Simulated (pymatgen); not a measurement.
# Site occupancy in a powder pattern: S for O in La₄Ni₃O₁₀

La₄Ni₃O₁₀ in the tetragonal space group I4/mmm; a = 3.873 Å and c = 28.006 Å (computed by DFT). Kinematic patterns for neutrons of 1.494 Å, with 40 % of the O atoms replaced at random by S. Each pattern is scaled to its strongest line.

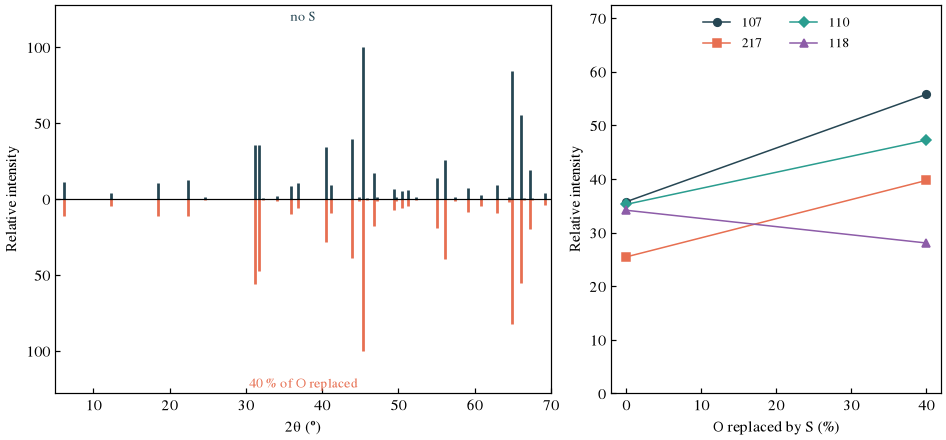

(107) at 31.14° changes most, from 36 % of the strongest line to 56 %. For neutrons O has a scattering length of 5.8 fm and S one of 2.8 fm, so the site's average goes to 4.6 fm. The cell was kept fixed, so the lines stay where they are; in a real solid solution the lattice constants would change too and shift them. The run says nothing on whether this crystal structure is the stable one.

Run times and hardware (pymatgen, neutron powder pattern, La4Ni3O10): 2 runs, 1.9 s each, on 1 thread of Arm Neoverse N1, shared host.
